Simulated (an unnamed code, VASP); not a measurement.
# KBr: VASP beside the unnamed code, part 2 of 2

Aim: how closely do two programs agree when they are given the same cell, functional and k mesh?  The cell comes out of the VASP series on this material, whose earlier steps may have relaxed, scaled or displaced it; both programs get it as it stands.

VASP 6.6.1 and the unnamed code.

So far. Step 2 (VASP: single point, LDA): The run ends at a pressure of -2.63 GPa. Step 3 (unnamed code: single point, LDA): The run ends at a pressure of -2.64 GPa.

## Step 7: VASP: band structure, LDA, spin-orbit coupling

Level of this step: LDA, spin-orbit coupling; plane waves and PAW (K_sv, Br) (VASP).

The same cell, functional (in two slightly different forms), mesh and smearing now go to VASP, with its own data sets and cutoff.

Input file INCAR:

```
SYSTEM = KBr
PREC = Accurate
ENCUT = 400
EDIFF = 1E-06
NELM = 100
ISMEAR = 0
SIGMA = 0.02
LREAL = .FALSE.
ALGO = Normal
GGA = CA
LNONCOLLINEAR = .TRUE.
MAGMOM = 0 0 0 0 0 0
NBANDS = 28
GGA_COMPAT = .FALSE.
LASPH = .TRUE.
LSORBIT = .TRUE.
LORBIT = 11
LWAVE = .FALSE.
LCHARG = .FALSE.
KPAR = 4
ISIF = 2
```

Input file POSCAR:

```
KBr
1.0
    4.0434990000      0.0000000000      0.0000000000
    0.0000000000      4.0434990000      0.0000000000
    0.0000000000      0.0000000000      4.0434990000
K Br
1 1
Direct
    0.0000000000      0.0000000000      0.0000000000
    0.5000000000      0.5000000000      0.5000000000
```

Input file KPOINTS:

```
Automatic mesh
0
Gamma
8 8 8
0 0 0
```

Input file KPOINTS_OPT:

```
Line mode
16
Line-mode
Reciprocal
  0.00000000   0.00000000   0.00000000 GAMMA
  0.00000000   0.50000000   0.00000000 X

  0.00000000   0.50000000   0.00000000 X
  0.50000000   0.50000000   0.00000000 M

  0.50000000   0.50000000   0.00000000 M
  0.00000000   0.00000000   0.00000000 GAMMA

  0.00000000   0.00000000   0.00000000 GAMMA
  0.50000000   0.50000000   0.50000000 R

  0.50000000   0.50000000   0.50000000 R
  0.00000000   0.50000000   0.00000000 X

  0.50000000   0.50000000   0.00000000 M
  0.50000000   0.50000000   0.50000000 R
```

Potentials, in the order of the species: K_sv and Br (LDA family, release 64).

Run with:

```console
mpirun -np 4 vasp_ncl
```

Numbers of over 12 decimals in the logs are rounded to 6 here.

The log of the run:

```text
[... set-up lines as in an earlier step ...]
 entering main loop
       N       E                     dE             d eps       ncg     rms          rms(c)
DAV:   1     0.963712238819E+02    0.96371E+02   -0.59544E+03  1960   0.828E+02
DAV:   2     0.759376904144E+00   -0.95612E+02   -0.90338E+02  2400   0.251E+02
DAV:   3    -0.673721942220E+01   -0.74966E+01   -0.74537E+01  3172   0.587E+01
DAV:   4    -0.692164311474E+01   -0.18442E+00   -0.18387E+00  2780   0.867E+00
[...]
DAV:  10    -0.671639693031E+01    0.27803E-04   -0.19616E-04  2636   0.104E-01    0.446E-02
DAV:  11    -0.671641177380E+01   -0.14843E-04   -0.47838E-05  2428   0.561E-02    0.124E-02
DAV:  12    -0.671641180350E+01   -0.29695E-07   -0.11473E-06  2652   0.754E-03
   1 F= -.67164118E+01 E0= -.67164118E+01  d E =-.138960E-17  mag=    -0.0000    -0.0000    -0.0000
 Start KPOINTS_OPT (optional k-point list driver)
k-point batch [1-35\96]
       N       E                     dE             ncg
DAV:   1    -0.234169352562E+04   -0.11453E+05     1960
DAV:   2    -0.577627911783E+04   -0.34346E+04     2288
DAV:   3    -0.605104485078E+04   -0.27477E+03     3228
DAV:   4    -0.605868740956E+04   -0.76426E+01     2792
DAV:   5    -0.605884930858E+04   -0.16190E+00     2892
DAV:   6    -0.605885195681E+04   -0.26482E-02     2792
DAV:   7    -0.605885201154E+04   -0.54732E-04     2840
DAV:   8    -0.605885201246E+04   -0.91789E-06     2088
[...]
k-point batch [71-96\96]
       N       E                     dE             ncg
DAV:   1     0.259841115135E+04   -0.13437E+05     1456
DAV:   2     0.299964933216E+03   -0.22984E+04     1768
DAV:   3     0.118173474709E+03   -0.18179E+03     2416
DAV:   4     0.114006467215E+03   -0.41670E+01     2048
DAV:   5     0.113908216091E+03   -0.98251E-01     2128
DAV:   6     0.113906059841E+03   -0.21562E-02     2128
DAV:   7     0.113905988776E+03   -0.71065E-04     2108
DAV:   8     0.113905988234E+03   -0.54229E-06     1500
```

From OUTCAR (step 7):

```text
  Total       -1.0859938     -1.0859938     -1.0859938     -0.0000000     -0.0000000      0.0000000
  in kB      -26.3187889    -26.3187889    -26.3187889     -0.0000000     -0.0000000      0.0000000
  external PRESSURE =     -26.3187889 kB  Pullay stress =       0.0000000 kB

  FREE ENERGIE OF THE ION-ELECTRON SYSTEM (eV)
  ---------------------------------------------------
  free  energy   TOTEN  =        -6.7164118035 eV

  energy  without entropy=       -6.7164118035  energy(sigma->0) =       -6.71641180

 magnetization (x)
# of ion       s       p       d       tot
------------------------------------------
    1        0.000  -0.000   0.000   0.000
    2       -0.000   0.000  -0.000  -0.000
--------------------------------------------------
tot          0.000  -0.000   0.000   0.000

 magnetization (y)
# of ion       s       p       d       tot
------------------------------------------
    1        0.000   0.000  -0.000   0.000
    2        0.000   0.000   0.000   0.000
--------------------------------------------------
tot          0.000   0.000  -0.000   0.000

 magnetization (z)
# of ion       s       p       d       tot
------------------------------------------
    1        0.000   0.000   0.000   0.000
    2        0.000   0.000   0.000   0.000
--------------------------------------------------
tot          0.000   0.000   0.000   0.000

[... 2 parts as in an earlier step ...]

[... 2 further parts left out ...]
[key lines of the parts left out:]
E-fermi :  -0.7916
```

The run ends at a pressure of -2.63 GPa.

## Step 8: Side by side

What differs besides the data sets and the points named for the pairs above, as far as they apply: spin-orbit coupling enters by fully relativistic files in the unnamed code and inside the spheres in VASP. Total energies have different zeros and are not compared.

Both answers:

```tsv
quantity	unnamed code	VASP	difference
pressure (GPa)	-2.64	-2.63	0.00
gap over the path points (eV)	3.450	3.458	-0.008
```

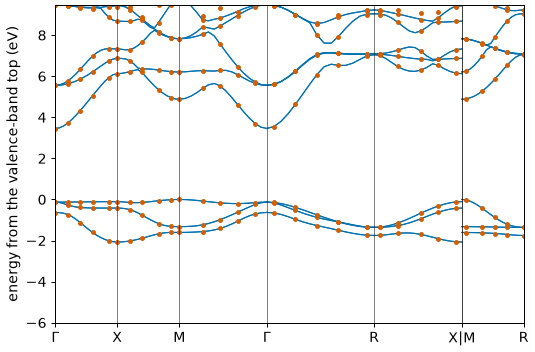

Bands from VASP (lines) and levels from the unnamed code (dots). Dots without a line are higher empty bands that the VASP plot leaves out.

Levels at points of the path, from each program's valence-band top (eV; 6 filled, then empty):

```tsv
k (reciprocal lattice)	unnamed code	VASP
0.000 0.000 0.000	-0.64 -0.64 -0.13 -0.13 -0.13 -0.13 3.45 3.45 5.57 5.57 5.57 5.57	-0.63 -0.63 -0.13 -0.13 -0.13 -0.13 3.46 3.46 5.56 5.56 5.56 5.56
0.000 0.100 0.000	-0.74 -0.74 -0.27 -0.27 -0.12 -0.12 3.71 3.71 5.64 5.64 5.78 5.78	-0.73 -0.73 -0.27 -0.27 -0.13 -0.13 3.72 3.72 5.63 5.63 5.77 5.77
0.000 0.200 0.000	-1.12 -1.12 -0.39 -0.39 -0.12 -0.12 4.32 4.32 5.87 5.87 6.34 6.34	-1.12 -1.12 -0.39 -0.39 -0.12 -0.12 4.32 4.32 5.86 5.86 6.33 6.33
0.000 0.300 0.000	-1.60 -1.60 -0.42 -0.42 -0.11 -0.11 5.04 5.04 6.22 6.22 6.98 6.98	-1.60 -1.60 -0.41 -0.41 -0.11 -0.11 5.05 5.05 6.21 6.21 6.98 6.98
0.000 0.433 0.000	-2.02 -2.02 -0.42 -0.42 -0.10 -0.10 5.94 5.94 6.76 6.76 7.34 7.34	-2.02 -2.02 -0.42 -0.42 -0.11 -0.11 5.95 5.95 6.75 6.75 7.35 7.35
0.000 0.500 0.000	-2.07 -2.07 -0.42 -0.42 -0.10 -0.10 6.12 6.12 6.88 6.88 7.33 7.33	-2.07 -2.07 -0.42 -0.42 -0.10 -0.10 6.13 6.13 6.87 6.87 7.33 7.33
0.100 0.500 0.000	-2.02 -2.02 -0.50 -0.50 -0.14 -0.14 6.22 6.22 6.76 6.76 7.29 7.29	-2.02 -2.02 -0.49 -0.49 -0.15 -0.15 6.23 6.23 6.76 6.76 7.30 7.30
0.200 0.500 0.000	-1.89 -1.89 -0.76 -0.76 -0.14 -0.14 6.19 6.19 6.35 6.35 7.66 7.66	-1.89 -1.89 -0.76 -0.76 -0.14 -0.14 6.18 6.18 6.35 6.35 7.66 7.66
0.333 0.500 0.000	-1.67 -1.67 -1.17 -1.17 -0.06 -0.06 5.35 5.35 6.30 6.30 8.12 8.12	-1.67 -1.67 -1.18 -1.18 -0.06 -0.06 5.34 5.34 6.30 6.30 8.12 8.12
0.433 0.500 0.000	-1.61 -1.61 -1.31 -1.31 -0.01 -0.01 4.96 4.96 6.23 6.23 7.88 7.88	-1.61 -1.61 -1.31 -1.31 -0.01 -0.01 4.96 4.96 6.23 6.23 7.87 7.87
```

Among the levels compared (up to four filled and three empty ones at each point), filled levels agree within 7 meV and empty ones within 11 meV. The unnamed code's pressure holds a Pulay correction of 0.02 GPa; VASP's holds none.

## Step 9: Further runs

An all-electron run, which needs no data sets, serves as referee.

```tsv
run	difference in gap over the path points (eV)
as above	-0.0084
The unnamed code's all-electron LAPW method	-0.0080
```

The further unnamed-code run took 44 s on 2 threads of Arm Neoverse V1, shared host.

## Step 10: VASP: single point, LDA, spin-orbit coupling

A single point gives forces, pressure and levels at one fixed geometry, so differences don't come from the geometry; what else differs is listed under the comparison.

INCAR: that of step 7 with these lines changed.

```diff
@@ -3,3 +3,3 @@
 ENCUT = 400
-EDIFF = 1E-06
+EDIFF = 1E-08
 NELM = 100
@@ -20,2 +20 @@
 KPAR = 4
-ISIF = 2
```

POSCAR is that of step 7.

KPOINTS is that of step 7.

Input file KPOINTS_OPT:

```
points round the band edges
26
Reciprocal
  0.5000000000   0.5000000000   0.0000000000 1
  0.0000000000   0.0000000000   0.0000000000 1
  0.4948516572   0.5000000000   0.0000000000 1
  0.5051483428   0.5000000000   0.0000000000 1
  0.5000000000   0.4948516572   0.0000000000 1
  0.5000000000   0.5051483428   0.0000000000 1
  0.5000000000   0.5000000000  -0.0051483428 1
  0.5000000000   0.5000000000   0.0051483428 1
  0.4806937144   0.5000000000   0.0000000000 1
  0.5193062856   0.5000000000   0.0000000000 1
  0.5000000000   0.4806937144   0.0000000000 1
  0.5000000000   0.5193062856   0.0000000000 1
  0.5000000000   0.5000000000  -0.0193062856 1
  0.5000000000   0.5000000000   0.0193062856 1
 -0.0051483428   0.0000000000   0.0000000000 1
  0.0051483428   0.0000000000   0.0000000000 1
  0.0000000000  -0.0051483428   0.0000000000 1
  0.0000000000   0.0051483428   0.0000000000 1
  0.0000000000   0.0000000000  -0.0051483428 1
  0.0000000000   0.0000000000   0.0051483428 1
 -0.0193062856   0.0000000000   0.0000000000 1
  0.0193062856   0.0000000000   0.0000000000 1
  0.0000000000  -0.0193062856   0.0000000000 1
  0.0000000000   0.0193062856   0.0000000000 1
  0.0000000000   0.0000000000  -0.0193062856 1
  0.0000000000   0.0000000000   0.0193062856 1
```

Run with:

```console
mpirun -np 4 vasp_ncl
```

The log of the run:

```text
[... set-up lines as in an earlier step ...]
 entering main loop
       N       E                     dE             d eps       ncg     rms          rms(c)
[... 11 cycles as in an earlier step ...]
DAV:  12    -0.671641180712E+01   -0.33322E-07   -0.11837E-06  2932   0.754E-03    0.526E-03
DAV:  13    -0.671641195285E+01   -0.14573E-06   -0.39525E-07  2212   0.440E-03    0.207E-03
DAV:  14    -0.671641195605E+01   -0.31935E-08   -0.29599E-08  2568   0.103E-03
   1 F= -.67164120E+01 E0= -.67164120E+01  d E =-.134740E-17  mag=    -0.0000    -0.0000    -0.0000
 Start KPOINTS_OPT (optional k-point list driver)
k-point batch [1-26\26]
       N       E                     dE             ncg
DAV:   1    -0.170376638923E+04   -0.76822E+04     1456
DAV:   2    -0.424281681780E+04   -0.25391E+04     1808
DAV:   3    -0.443944400493E+04   -0.19663E+03     2368
DAV:   4    -0.444284601554E+04   -0.34020E+01     1920
[...]
DAV:   8    -0.444296099643E+04   -0.11833E-05     2012
DAV:   9    -0.444296099645E+04   -0.13987E-07     1648
DAV:  10    -0.444296099645E+04   -0.25184E-08     1380
```

OUTCAR, selected parts (step 10):

```text
  Total       -1.0803169     -1.0803169     -1.0803169      0.0000000      0.0000000      0.0000000
  in kB      -26.1812112    -26.1812112    -26.1812112      0.0000000      0.0000000      0.0000000
  external PRESSURE =     -26.1812112 kB  Pullay stress =       0.0000000 kB

  FREE ENERGIE OF THE ION-ELECTRON SYSTEM (eV)
  ---------------------------------------------------
  free  energy   TOTEN  =        -6.7164119560 eV

  energy  without entropy=       -6.7164119560  energy(sigma->0) =       -6.71641196

 magnetization (x)
# of ion       s       p       d       tot
------------------------------------------
    1       -0.000   0.000  -0.000  -0.000
    2       -0.000   0.000  -0.000  -0.000
--------------------------------------------------
tot         -0.000   0.000  -0.000  -0.000

 magnetization (y)
# of ion       s       p       d       tot
------------------------------------------
    1        0.000   0.000  -0.000   0.000
    2       -0.000   0.000   0.000  -0.000
--------------------------------------------------
tot          0.000   0.000  -0.000   0.000

 magnetization (z)
# of ion       s       p       d       tot
------------------------------------------
    1       -0.000   0.000   0.000  -0.000
    2        0.000   0.000  -0.000   0.000
--------------------------------------------------
tot          0.000   0.000   0.000   0.000

[... 3 parts as in an earlier step ...]

[... 1 further part left out ...]
[key lines of the parts left out:]
E-fermi :  -0.7916
```

The run ends at a pressure of -2.62 GPa.

## Step 11: unnamed code: single point, LDA, spin-orbit coupling

The same cell, functional (in two slightly different forms), mesh and smearing now go to the unnamed code, which takes its cutoff from its data sets.

The cell comes out of the VASP series on this material, whose earlier steps may have relaxed, scaled or displaced it; both programs get it as it stands.

Input file input.yaml:

```yaml
crystal:
  lattice:
    - [4.043499, 0.0, 0.0]
    - [0.0, 4.043499, 0.0]
    - [0.0, 0.0, 4.043499]
  atoms:
    - { symbol: K, position: [0.0, 0.0, 0.0] }
    - { symbol: Br, position: [0.5, 0.5, 0.5] }
hamiltonian:
  xc: lda
  pseudopotentials: { kind: paw_fr }
magnetization:
  noncollinear: true
  spin_orbit: true
kpoints:
  mp_grid: { grid: [8, 8, 8] }
scf:
  occupations: { method: gaussian, width: 0.02 }
  n_extra_bands: 8
output:
  forces: true
  stress: true
  eigenvalues: true
```

Run with:

```console
dft run input.yaml --threads 2 --pin off --max-ram 4608MiB --backend cpu --events-out ev --progress --plain --runs-dir out
```

The log of the run:

```text
[...]
Crystal: 2 atoms, lattice volume = 66.111 Å³
Basis set: ecut = 420 eV, 1309 PW (Γ)
Bands: 24, of which v1, the nominal top of the filled ones, is band 16 counted from 1 (15 counted from 0)
Symmetry: 48 space group operations + 48 with time reversal
[...]
k-points: 35 of 512
[...]
k-point 0: bands = [... 12 lower, 1.9056, 1.9056, 1.9056, 1.9056, 5.4811, 5.4811, 7.5993, 7.5993, ... 4 higher]
  k-point 1: bands = [... 12 lower, 1.7196, 1.7196, 1.9093, 1.9093, 5.8738, 5.8738, 7.7185, 7.7185, ... 4 higher]
  k-point 2: bands = [... 12 lower, 1.6224, 1.6224, 1.9179, 1.9179, 6.7036, 6.7036, 8.0640, 8.0640, ... 4 higher]
  k-point 34: bands = [... 12 lower, 0.6746, 0.6746, 0.6746, 0.6746, 9.0832, 9.0832, 9.1278, 9.1278, ... 4 higher]
[key lines of the parts left out:]
SCF converged after 7 iterations
Magnetization: |M| = 0.0000 μB,  M = (+0.0000, +0.0000, +0.0000) μB
Free energy (F): -4193.849937 eV
Fermi energy:    3.756367 eV
P = ⅓ Tr σ = -2.6358 GPa (-26.358 kbar)
```

Wall time 4.5 s (2 threads of Arm Neoverse V1, shared host); peak memory 0.42 GiB.

The run ends at a pressure of -2.64 GPa.

## Step 12: Differences

Both answers:

```tsv
quantity	unnamed code	VASP	difference
pressure (GPa)	-2.64	-2.62	-0.02
gap on the k mesh (eV)	3.450	3.458	-0.008
```

The unnamed code's pressure holds a Pulay correction of 0.02 GPa; VASP's holds none.

## Step 13: Further runs

An all-electron run, which needs no data sets, serves as referee.

```tsv
run	difference in gap on the k mesh (eV)
as above	-0.0083
The unnamed code's all-electron LAPW method	-0.0079
```

The further unnamed-code run took 32 s on 2 threads of Arm Neoverse V1, shared host.

## Step 14: What came out

```
difference in gap on the k mesh (single point, LDA)                               : -0.0093 eV
difference in gap over the path points (band structure, LDA, spin-orbit coupling) : -0.0084 eV
difference in gap on the k mesh (single point, LDA, spin-orbit coupling)          : -0.0083 eV
```

The difference in gap on the k mesh is -0.0093 eV (single point, LDA), within the 0.08 eV picked in this series as the mark of a large difference. For single point, LDA: no further run halves the difference in gap on the k mesh; only the unnamed code's side was varied. The all-electron run, which needs no data set, lies 0.0089 eV from VASP and 3.6e-4 eV from the unnamed code's PAW result, so it sides with the unnamed code. For band structure, LDA, spin-orbit coupling: no further run halves the difference in gap over the path points; only the unnamed code's side was varied. The all-electron run, which needs no data set, lies 0.0080 eV from VASP and 4.0e-4 eV from the unnamed code's PAW result, so it sides with the unnamed code. For single point, LDA, spin-orbit coupling: no further run halves the difference in gap on the k mesh; only the unnamed code's side was varied. 2 further runs on this material are not shown. Differences of this kind measure data sets and numerical settings, not the functional's error against experiment.

[Lines on the potential files, build, host, timing and source positions are cut from VASP's logs without a mark.]

[Logs are printed without paths, hosts, clocks, repeated set-up lines and the standing remarks that a program may print on its own settings, such as how far it seeks lower states.]

[Hosts, paths, dates, database ids (printed as entryN), source tags and the programs' standing remarks are cut or masked in the printed files.]
